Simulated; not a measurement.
# C₃H₁₁AlSe: a spread of methods and bases

Aim: run C₃H₁₁AlSe under a spread of inputs, and see what each costs and gives.

Program: an electronic-structure code, Gaussian basis. Level of theory: the settings change from run to run. These are calculated values, not measurements.

## Step 1: The geometry

An earlier PBE0-D4 in a triple-zeta def2 set relaxation fixed the geometry.

16 atoms, charge 0, spin multiplicity 1.

Atoms are counted from 1 here; the program's logs count them from 0.

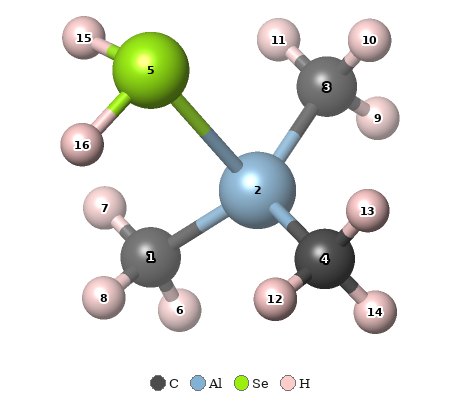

The structure; carbon dark grey, aluminium light blue, selenium green, hydrogen pink; atoms are numbered from 1 in the order of the file.

## Step 2: wB97/aug-cc-pVTZ

File in.yaml:

```yaml
crystal:
  periodic: [false, false, false]
  atoms:
    - {symbol: C, position_ang: [-1.149079, 0.705225, -1.377556]}
    - {symbol: Al, position_ang: [0.170836, -0.185059, -0.212726]}
    - {symbol: C, position_ang: [2.015921, 0.511786, -0.184407]}
    - {symbol: C, position_ang: [-0.137988, -2.068935, 0.283489]}
    - {symbol: Se, position_ang: [-0.584566, 0.883545, 2.195868]}
    - {symbol: H, position_ang: [-1.003862, 0.396290, -2.419701]}
    - {symbol: H, position_ang: [-1.061073, 1.796556, -1.362753]}
    - {symbol: H, position_ang: [-2.182566, 0.451060, -1.120127]}
    - {symbol: H, position_ang: [2.555275, 0.176701, -1.078548]}
    - {symbol: H, position_ang: [2.592734, 0.158468, 0.676315]}
    - {symbol: H, position_ang: [2.060866, 1.605847, -0.189549]}
    - {symbol: H, position_ang: [-1.185526, -2.283721, 0.519193]}
    - {symbol: H, position_ang: [0.468353, -2.390898, 1.136163]}
    - {symbol: H, position_ang: [0.130335, -2.724334, -0.553847]}
    - {symbol: H, position_ang: [-0.686064, 2.269850, 1.721993]}
    - {symbol: H, position_ang: [-2.026393, 0.675015, 2.010494]}
basis:
  gaussian: {orbitals: aug-cc-pVTZ}
hamiltonian: {xc: {name: wB97}}
output: {forces: true}
```

Run with:

```
> dft run in.yaml --threads 4 --pin off --events-out ev --progress --plain --max-ram 11315MiB
```

The log of the run:

```text
Functional definition: wB97
  name "wB97"
  cite "Chai & Head-Gordon, J. Chem. Phys. 128, 084106 (2008) doi:10.1063/1.2834918"
  cite "Becke, J. Chem. Phys. 107, 8554 (1997) doi:10.1063/1.475007"
  parameter omega = 0.4/bohr
  parameter cx1 = 1.13116
  parameter cx2 = -2.74915
  parameter cx3 = 12.0900
  parameter cx4 = -5.71642
  parameter css1 = -2.55352
  parameter css2 = 11.8926
  parameter css3 = -26.9452
  parameter css4 = 17.0927
  parameter cos1 = 3.99051
  parameter cos2 = -17.0066
  parameter cos3 = 1.07292
  parameter cos4 = 8.88211
  # The coefficients of nought are those of the uniform gas.
  exchange = spin_sum(e_x_unif_sr(omega)*poly(b97_u_x, 1, cx1, cx2, cx3, cx4)) + exact_x_lr(omega)
  correlation = spin_sum(e_c_pw_same_spin*poly(b97_u_same, 1, css1, css2, css3, css4))
      + integral(e_c_pw_opposite_spin*poly(b97_u_opposite, 1, cos1, cos2, cos3, cos4))
2082 factors; their error is unknown
1162 factors; integrals over basis functions are off by at most 2.7e-5 eV
mean field evaluation 1: about -75233.9941 eV, gradient 6.4e1 eV
mean field evaluation 2: about -75239.4095 eV, gradient 4.4e1 eV
mean field evaluation 4: about -75243.8500 eV, gradient 8.8e-1 eV
mean field evaluation 8: about -75243.8025 eV, gradient 4.8e-1 eV
mean field evaluation 16: about -75243.8028 eV, gradient 4.7e-5 eV
mean field -75243.80275193 eV, -2765.1587490522 hartree, gradient 5.0e-5 eV, S^2 0.000000; 0 other end points of the search recorded, 0 dependent functions left out
the calculation of the forces begins
reference -75243.80272946 eV, -2765.1587482265 hartree; 38, 38 occupied and 462, 462 virtual orbitals, 2082 factors
Total energy: -75243.80272946 eV, -2765.1587482265 hartree
Atom 0 at    -1.149079     0.705225    -1.377556 Å, force     0.015542    -0.011497     0.007569 eV/Å
Atom 1 at     0.170836    -0.185059    -0.212726 Å, force     0.074849    -0.090283    -0.153087 eV/Å
Atom 2 at     2.015921     0.511786    -0.184407 Å, force    -0.010941    -0.017574    -0.026674 eV/Å
Atom 3 at    -0.137988    -2.068935     0.283489 Å, force     0.009836     0.007739    -0.031230 eV/Å
Atom 4 at    -0.584566     0.883545     2.195868 Å, force    -0.286129     0.244444     0.023001 eV/Å
Atom 5 at    -1.003862     0.396290    -2.419701 Å, force    -0.016468     0.018035     0.024366 eV/Å
Atom 6 at    -1.061073     1.796556    -1.362753 Å, force    -0.011476    -0.009164    -0.005694 eV/Å
Atom 7 at    -2.182566     0.451060    -1.120127 Å, force     0.005581     0.011419    -0.009444 eV/Å
Atom 8 at     2.555275     0.176701    -1.078548 Å, force     0.003840     0.021250     0.030534 eV/Å
Atom 9 at     2.592734     0.158468     0.676315 Å, force    -0.001983     0.010413    -0.011043 eV/Å
Atom 10 at     2.060866     1.605847    -0.189549 Å, force     0.008819    -0.010775     0.003568 eV/Å
Atom 11 at    -1.185526    -2.283721     0.519193 Å, force     0.012771    -0.006057     0.002624 eV/Å
Atom 12 at     0.468353    -2.390898     1.136163 Å, force    -0.012459    -0.002089    -0.008677 eV/Å
Atom 13 at     0.130335    -2.724334    -0.553847 Å, force    -0.014079    -0.000592     0.034656 eV/Å
Atom 14 at    -0.686064     2.269850     1.721993 Å, force     0.036573    -0.171296     0.075810 eV/Å
Atom 15 at    -2.026393     0.675015     2.010494 Å, force     0.185726     0.006028     0.043721 eV/Å
Dipole moment:    -0.283302     0.313848     0.421449 e Å
```

Wall time 32 s (4 threads of Arm Neoverse V2, shared host); peak memory 2.8 GiB.

Largest force 0.377 eV/Å, dipole 2.87 D.

## Step 3: rPW86-PBE/def2-TZVPD

This run has unrestricted orbitals, coordinates scaled by 0.96, density fitting with cc-pVTZ-jkfit, D4 dispersion.

File in.yaml:

```yaml
crystal:
  periodic: [false, false, false]
  atoms:
    - {symbol: C, position_ang: [-1.103115, 0.677016, -1.322454]}
    - {symbol: Al, position_ang: [0.164002, -0.177657, -0.204217]}
    - {symbol: C, position_ang: [1.935284, 0.491315, -0.177031]}
    - {symbol: C, position_ang: [-0.132468, -1.986178, 0.272150]}
    - {symbol: Se, position_ang: [-0.561183, 0.848203, 2.108033]}
    - {symbol: H, position_ang: [-0.963708, 0.380438, -2.322913]}
    - {symbol: H, position_ang: [-1.018630, 1.724694, -1.308243]}
    - {symbol: H, position_ang: [-2.095263, 0.433018, -1.075322]}
    - {symbol: H, position_ang: [2.453064, 0.169633, -1.035406]}
    - {symbol: H, position_ang: [2.489025, 0.152130, 0.649263]}
    - {symbol: H, position_ang: [1.978431, 1.541614, -0.181967]}
    - {symbol: H, position_ang: [-1.138105, -2.192373, 0.498425]}
    - {symbol: H, position_ang: [0.449618, -2.295262, 1.090717]}
    - {symbol: H, position_ang: [0.125122, -2.615360, -0.531693]}
    - {symbol: H, position_ang: [-0.658621, 2.179056, 1.653113]}
    - {symbol: H, position_ang: [-1.945337, 0.648014, 1.930074]}
basis:
  gaussian: {orbitals: def2-TZVPD, fitting: {mean_field: cc-pVTZ-jkfit}}
magnetization: {spin_polarized: true, initial_magnetization: 0}
hamiltonian: {xc: {name: rPW86-PBE}, dispersion: d4}
output: {forces: true}
```

Launched as before.

The log of the run:

```text
Functional definition: rPW86-PBE
  name "rPW86-PBE"
  cite "Murray, Lee & Langreth, J. Chem. Theory Comput. 5, 2754 (2009) doi:10.1021/ct900365q"
  cite "Perdew, Burke & Ernzerhof, Phys. Rev. Lett. 77, 3865 (1996) doi:10.1103/PhysRevLett.77.3865"
  parent pbe
  exchange = rpw86_x
  correlation = pbe_c
895 factors; integrals over basis functions are off by at most 3.0e-1 eV
mean field evaluation 1: about -75244.4776 eV, gradient 8.6e1 eV
mean field evaluation 2: about -75098.7112 eV, gradient 1.4e2 eV
mean field evaluation 4: about -75275.7340 eV, gradient 1.3e1 eV
mean field evaluation 8: about -75276.6734 eV, gradient 2.0e-1 eV
mean field evaluation 16: about -75276.6730 eV, gradient 3.7e-5 eV
mean field -75276.67297641 eV, -2766.3667075216 hartree, gradient 3.7e-5 eV, S^2 0.000000; 0 other end points of the search recorded, 0 dependent functions left out
the calculation of the forces begins
reference -75276.67317161 eV, -2766.3667146950 hartree; 38, 38 occupied and 272, 272 virtual orbitals, 895 factors
Total energy: -75277.09175615 eV, -2766.3820973932 hartree
Atom 0 at    -1.103115     0.677016    -1.322454 Å, force     0.263229    -0.171523     0.264622 eV/Å
Atom 1 at     0.164002    -0.177657    -0.204217 Å, force    -0.049538     0.061923     0.113548 eV/Å
Atom 2 at     1.935284     0.491315    -0.177031 Å, force    -0.385254    -0.120205     0.042275 eV/Å
Atom 3 at    -0.132468    -1.986178     0.272150 Å, force     0.048634     0.399460    -0.051855 eV/Å
Atom 4 at    -0.561183     0.848203     2.108033 Å, force     1.691413    -1.194400     1.257175 eV/Å
Atom 5 at    -0.963708     0.380438    -2.322913 Å, force     0.219099    -0.483090    -1.665946 eV/Å
Atom 6 at    -1.018630     1.724694    -1.308243 Å, force     0.132129     1.747227     0.013554 eV/Å
Atom 7 at    -2.095263     0.433018    -1.075322 Å, force    -1.658179    -0.400477     0.400892 eV/Å
Atom 8 at     2.453064     0.169633    -1.035406 Å, force     0.867444    -0.526339    -1.418128 eV/Å
Atom 9 at     2.489025     0.152130     0.649263 Å, force     0.941433    -0.559322     1.370437 eV/Å
Atom 10 at     1.978431     1.541614    -0.181967 Å, force     0.089694     1.750662    -0.011282 eV/Å
Atom 11 at    -1.138105    -2.192373     0.498425 Å, force    -1.673260    -0.361563     0.377220 eV/Å
Atom 12 at     0.449618    -2.295262     1.090717 Å, force     0.966799    -0.535363     1.362629 eV/Å
Atom 13 at     0.125122    -2.615360    -0.531693 Å, force     0.423151    -1.051841    -1.324723 eV/Å
Atom 14 at    -0.658621     2.179056     1.653113 Å, force    -0.119885     1.696476    -0.541430 eV/Å
Atom 15 at    -1.945337     0.648014     1.930074 Å, force    -1.756908    -0.251626    -0.188989 eV/Å
Dipole moment:    -0.257139     0.288803     0.404216 e Å
```

It took 21 s on 4 threads of Arm Neoverse V2, shared host; peak memory 0.9 GiB.

Largest force 2.422 eV/Å, dipole 2.69 D, ⟨S²⟩ 0.000.

## Step 4: wB97X/cc-pVDZ

Set apart from the defaults: relativity set to none, the search for lower states set to light.

File in.yaml:

```yaml
crystal:
  periodic: [false, false, false]
  atoms:
    - {symbol: C, position_ang: [-1.149079, 0.705225, -1.377556]}
    - {symbol: Al, position_ang: [0.170836, -0.185059, -0.212726]}
    - {symbol: C, position_ang: [2.015921, 0.511786, -0.184407]}
    - {symbol: C, position_ang: [-0.137988, -2.068935, 0.283489]}
    - {symbol: Se, position_ang: [-0.584566, 0.883545, 2.195868]}
    - {symbol: H, position_ang: [-1.003862, 0.396290, -2.419701]}
    - {symbol: H, position_ang: [-1.061073, 1.796556, -1.362753]}
    - {symbol: H, position_ang: [-2.182566, 0.451060, -1.120127]}
    - {symbol: H, position_ang: [2.555275, 0.176701, -1.078548]}
    - {symbol: H, position_ang: [2.592734, 0.158468, 0.676315]}
    - {symbol: H, position_ang: [2.060866, 1.605847, -0.189549]}
    - {symbol: H, position_ang: [-1.185526, -2.283721, 0.519193]}
    - {symbol: H, position_ang: [0.468353, -2.390898, 1.136163]}
    - {symbol: H, position_ang: [0.130335, -2.724334, -0.553847]}
    - {symbol: H, position_ang: [-0.686064, 2.269850, 1.721993]}
    - {symbol: H, position_ang: [-2.026393, 0.675015, 2.010494]}
basis:
  gaussian: {orbitals: cc-pVDZ}
hamiltonian: {xc: {name: wB97X}, pseudopotentials: {relativity: none}}
scf: {lower_state_search: light}
```

Launched as before.

The log of the run:

```text
Functional definition: wB97X
  name "wB97X"
  cite "Chai & Head-Gordon, J. Chem. Phys. 128, 084106 (2008) doi:10.1063/1.2834918"
  cite "Becke, J. Chem. Phys. 107, 8554 (1997) doi:10.1063/1.475007"
  parameter omega = 0.3/bohr
  parameter cx = 0.157706
  parameter cx1 = 0.726479
  parameter cx2 = 1.04760
  parameter cx3 = -5.70635
  parameter cx4 = 13.2794
  parameter css1 = -4.33879
  parameter css2 = 18.2308
  parameter css3 = -31.7430
  parameter css4 = 17.2901
  parameter cos1 = 2.37031
  parameter cos2 = -11.3995
  parameter cos3 = 6.58405
  parameter cos4 = -3.78132
  # The coefficients of nought are those of the uniform gas.
  exchange = spin_sum(e_x_unif_sr(omega)*poly(b97_u_x, 1 - cx, cx1, cx2, cx3, cx4)) + cx*exact_x_sr(omega)
      + exact_x_lr(omega)
  correlation = spin_sum(e_c_pw_same_spin*poly(b97_u_same, 1, css1, css2, css3, css4))
      + integral(e_c_pw_opposite_spin*poly(b97_u_opposite, 1, cos1, cos2, cos3, cos4))
1376 factors; integrals over basis functions are off by at most 1.2e-3 eV
472 factors; integrals over basis functions are off by at most 5.0e-6 eV
mean field evaluation 1: about -75229.7047 eV, gradient 5.3e1 eV
mean field evaluation 2: about -75233.4820 eV, gradient 3.6e1 eV
mean field evaluation 4: about -75236.7551 eV, gradient 4.0e-1 eV
mean field evaluation 8: about -75236.8403 eV, gradient 3.1e-2 eV
mean field evaluation 16: about -75236.8403 eV, gradient 1.3e-5 eV
mean field -75236.84033758 eV, -2764.9028850441 hartree, gradient 1.3e-5 eV, S^2 0.000000; 0 other end points of the search recorded, 0 dependent functions left out
reference -75236.84030015 eV, -2764.9028836684 hartree; 38, 38 occupied and 104, 104 virtual orbitals, 1376 factors
Total energy: -75236.84030015 eV, -2764.9028836684 hartree
```

Wall time 5.5 s (4 threads of Arm Neoverse V2, shared host); peak memory 0.56 GiB.

## Step 5: SPW92/aug-pcseg-2

Options: unrestricted orbitals.

in.yaml: that of step 4 with these lines changed.

```diff
@@ -20,4 +20,5 @@
 basis:
-  gaussian: {orbitals: cc-pVDZ}
-hamiltonian: {xc: {name: wB97X}, pseudopotentials: {relativity: none}}
-scf: {lower_state_search: light}
+  gaussian: {orbitals: aug-pcseg-2}
+magnetization: {spin_polarized: true, initial_magnetization: 0}
+hamiltonian: {xc: {name: SPW92}}
+output: {forces: true}
```

The command is unchanged.

The log of the run:

```text
Functional definition: SPW92
  name "SPW92"
  cite "Dirac, Proc. Camb. Phil. Soc. 26, 376 (1930) doi:10.1017/S0305004100016108"
  cite "Slater, Phys. Rev. 81, 385 (1951) doi:10.1103/PhysRev.81.385"
  cite "Perdew & Wang, Phys. Rev. B 45, 13244 (1992) doi:10.1103/PhysRevB.45.13244"
  exchange = slater_x
  correlation = pw_c
2038 factors; their error is unknown
mean field evaluation 1: about -75053.1757 eV, gradient 8.6e1 eV
mean field evaluation 2: about -74895.0791 eV, gradient 1.4e2 eV
mean field evaluation 4: about -75086.0386 eV, gradient 1.4e1 eV
mean field evaluation 8: about -75087.2331 eV, gradient 2.1e-1 eV
mean field evaluation 16: about -75087.1634 eV, gradient 6.9e-4 eV
mean field -75087.16336039 eV, -2759.4023575869 hartree, gradient 1.2e-5 eV, S^2 0.000000; 0 other end points of the search recorded, 0 dependent functions left out
the calculation of the forces begins
reference -75087.16345081 eV, -2759.4023609099 hartree; 38, 38 occupied and 462, 462 virtual orbitals, 2038 factors
Total energy: -75087.16345081 eV, -2759.4023609099 hartree
Atom 0 at    -1.149079     0.705225    -1.377556 Å, force     0.289959    -0.189930     0.286376 eV/Å
Atom 1 at     0.170836    -0.185059    -0.212726 Å, force    -0.019611     0.019155     0.014653 eV/Å
Atom 2 at     2.015921     0.511786    -0.184407 Å, force    -0.424312    -0.137352     0.034661 eV/Å
Atom 3 at    -0.137988    -2.068935     0.283489 Å, force     0.056034     0.438271    -0.069688 eV/Å
Atom 4 at    -0.584566     0.883545     2.195868 Å, force     0.355786    -0.298603     0.000665 eV/Å
Atom 5 at    -1.003862     0.396290    -2.419701 Å, force     0.045027    -0.081733    -0.244711 eV/Å
Atom 6 at    -1.061073     1.796556    -1.362753 Å, force     0.040991     0.265125     0.017749 eV/Å
Atom 7 at    -2.182566     0.451060    -1.120127 Å, force    -0.244827    -0.077646     0.079546 eV/Å
Atom 8 at     2.555275     0.176701    -1.078548 Å, force     0.110308    -0.089436    -0.217367 eV/Å
Atom 9 at     2.592734     0.158468     0.676315 Å, force     0.125509    -0.098447     0.213455 eV/Å
Atom 10 at     2.060866     1.605847    -0.189549 Å, force    -0.009790     0.265085    -0.005149 eV/Å
Atom 11 at    -1.185526    -2.283721     0.519193 Å, force    -0.258459    -0.032959     0.049702 eV/Å
Atom 12 at     0.468353    -2.390898     1.136163 Å, force     0.157381    -0.061234     0.206205 eV/Å
Atom 13 at     0.130335    -2.724334    -0.553847 Å, force     0.068990    -0.137920    -0.208785 eV/Å
Atom 14 at    -0.686064     2.269850     1.721993 Å, force    -0.055215     0.217431    -0.098289 eV/Å
Atom 15 at    -2.026393     0.675015     2.010494 Å, force    -0.237771     0.000194    -0.059023 eV/Å
Dipole moment:    -0.278046     0.306907     0.407268 e Å
```

It took 11 s on 4 threads of Arm Neoverse V2, shared host; peak memory 1.5 GiB.

Largest force 0.464 eV/Å, dipole 2.79 D, ⟨S²⟩ 0.000.

## Step 6: wB97M-V/aug-cc-pVDZ

Options: coordinates scaled by 0.92.

File in.yaml:

```yaml
crystal:
  periodic: [false, false, false]
  atoms:
    - {symbol: C, position_ang: [-1.057152, 0.648807, -1.267352]}
    - {symbol: Al, position_ang: [0.157169, -0.170254, -0.195708]}
    - {symbol: C, position_ang: [1.854647, 0.470843, -0.169654]}
    - {symbol: C, position_ang: [-0.126949, -1.903421, 0.260810]}
    - {symbol: Se, position_ang: [-0.537801, 0.812861, 2.020198]}
    - {symbol: H, position_ang: [-0.923553, 0.364587, -2.226125]}
    - {symbol: H, position_ang: [-0.976187, 1.652832, -1.253733]}
    - {symbol: H, position_ang: [-2.007961, 0.414975, -1.030517]}
    - {symbol: H, position_ang: [2.350853, 0.162565, -0.992264]}
    - {symbol: H, position_ang: [2.385315, 0.145791, 0.622210]}
    - {symbol: H, position_ang: [1.895996, 1.477380, -0.174385]}
    - {symbol: H, position_ang: [-1.090684, -2.101024, 0.477658]}
    - {symbol: H, position_ang: [0.430884, -2.199626, 1.045270]}
    - {symbol: H, position_ang: [0.119909, -2.506387, -0.509539]}
    - {symbol: H, position_ang: [-0.631179, 2.088262, 1.584233]}
    - {symbol: H, position_ang: [-1.864281, 0.621014, 1.849655]}
basis:
  gaussian: {orbitals: aug-cc-pVDZ}
hamiltonian: {xc: {name: wB97M-V}}
```

The command is unchanged.

The log of the run:

```text
Functional definition: wB97M-V
  name "wB97M-V"
  cite "Mardirossian & Head-Gordon, J. Chem. Phys. 144, 214110 (2016) doi:10.1063/1.4952647"
  cite "Becke, J. Chem. Phys. 107, 8554 (1997) doi:10.1063/1.475007"
  cite "Vydrov & Van Voorhis, J. Chem. Phys. 133, 244103 (2010) doi:10.1063/1.3521275"
  # Of w^i u^j: cxij and so on, Table III.
  parameter omega = 0.3/bohr
  parameter cx = 0.15
  parameter cx01 = 1.007
  parameter cx10 = 0.259
  parameter css00 = 0.443
  parameter css04 = -1.437
  parameter css10 = -4.535
  parameter css20 = -3.390
  parameter css43 = 4.278
  parameter cos00 = 1.000
  parameter cos10 = 1.358
  parameter cos20 = 2.924
  parameter cos21 = -8.812
  parameter cos60 = -1.390
  parameter cos61 = 9.142
  parameter b = 6.0
  parameter c = 0.01
  gx(w, u) = 1 - cx + cx01*u + cx10*w
  gss(w, u) = css00 + css04*u^4 + css10*w + css20*w^2 + css43*w^4*u^3
  gos(w, u) = cos00 + cos10*w + (cos20 + cos21*u)*w^2 + (cos60 + cos61*u)*w^6
  exchange = spin_sum(e_x_unif_sr(omega)*gx(b97_w, b97_u_x)) + cx*exact_x_sr(omega) + exact_x_lr(omega)
  correlation = spin_sum(e_c_pw_mod_same_spin*gss(b97_w, b97_u_same))
      + integral(e_c_pw_mod_opposite_spin*gos(b97_w_opposite, b97_u_opposite)) + vv10(b, c)
2222 factors; their error is unknown
976 factors; integrals over basis functions are off by at most 5.5e-6 eV
mean field evaluation 1: about -75212.4892 eV, gradient 8.1e1 eV
mean field evaluation 2: about -75219.5473 eV, gradient 5.8e1 eV
mean field evaluation 4: about -75227.7347 eV, gradient 1.0e0 eV
mean field evaluation 8: about -75227.8448 eV, gradient 1.4e-1 eV
mean field evaluation 16: about -75227.8448 eV, gradient 1.3e-5 eV
mean field -75227.84481418 eV, -2764.5723056567 hartree, gradient 1.4e-5 eV, S^2 0.000000; 0 other end points of the search recorded, 0 dependent functions left out
reference -75227.84496987 eV, -2764.5723113781 hartree; 38, 38 occupied and 193, 193 virtual orbitals, 2222 factors
Total energy: -75227.84496987 eV, -2764.5723113781 hartree
```

Run time: 19 s. Hardware: 4 threads of Arm Neoverse V2, shared host; peak memory 1.1 GiB.

(Continued in part 2 of 2.)
